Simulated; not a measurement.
# How long are the bonds of Si₀.₂₅Ge₀.₇₅?

A diamond-type alloy, Si₀.₂₅Ge₀.₇₅, in a cell of 32 atoms, relaxed to a mean lattice constant of 5.607 Å. Calculated with the PBEsol functional (a plane-wave cutoff of 420 eV and 3 × 2 × 2 k-points). The mixed sites were filled with the most evenly mixed of several hundred random fillings, and cell and atoms were relaxed.

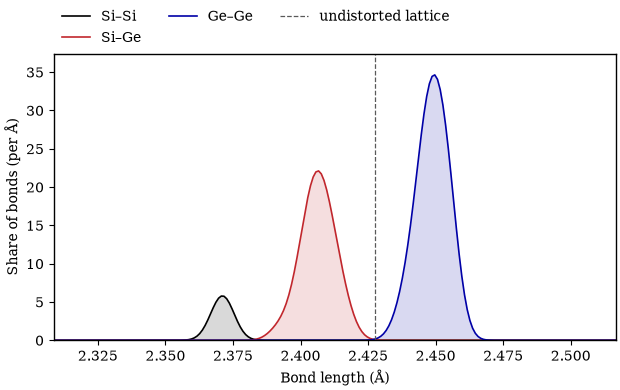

Si–Si bonds average 2.371 Å, Si–Ge bonds 2.406 Å and Ge–Ge bonds 2.449 Å. On the undistorted lattice of this size all of them would measure 2.428 Å (dashed). Diffraction measures that mean lattice, while each kind of bond stays nearer to its own length. The curves are smoothed by 0.004 Å.

The run (cell relaxation, PBEsol, SiGe3, 32 atoms, k-mesh 3×2×2, cutoff 420 eV) took 67 s on 8 threads of Intel Xeon at 2.70GHz, shared host.
